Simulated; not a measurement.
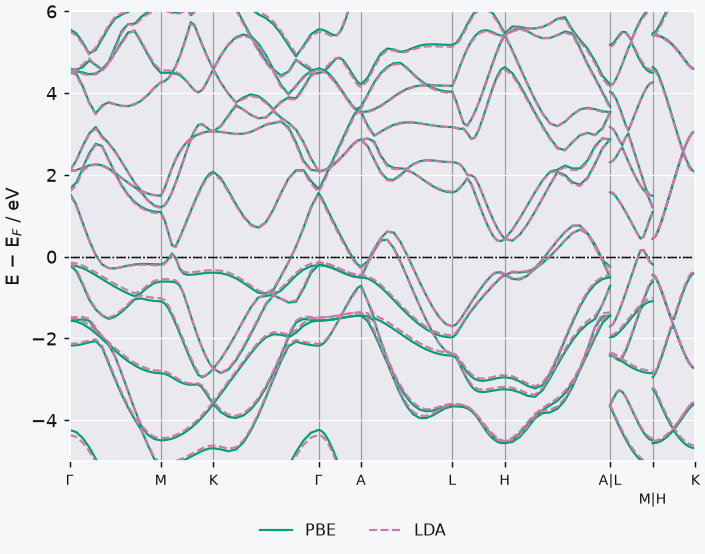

Band structures of Sn₂AsSe, space group P-3m1 (No. 164), 4 atoms in the cell, by two methods on the same cell. Each is counted from its own Fermi level.

> What changes from one method to the other?

Both give a metal. The 6 bands that come within 1 eV of the Fermi level differ by 0.03 eV on average and by 0.08 eV at most (between A and L).

Settings. PBE: DFT PBE, scalar-relativistic, plane waves, PAW, no spin polarisation, 12×12×6 k mesh, 420 eV cutoff. LDA: DFT LDA, scalar-relativistic, plane waves, PAW, no spin polarisation, 12×12×6 k mesh, 420 eV cutoff.

The structure is an invented one, so it need not be a known or stable phase.

Of two timed runs behind this (inputs of 4 atoms), the shorter took 67 s of wall time and the longer 74 s, on one thread of Intel Xeon Platinum 8375C (Ice Lake). The hosts were shared, so the times are rough. The program was a development build.
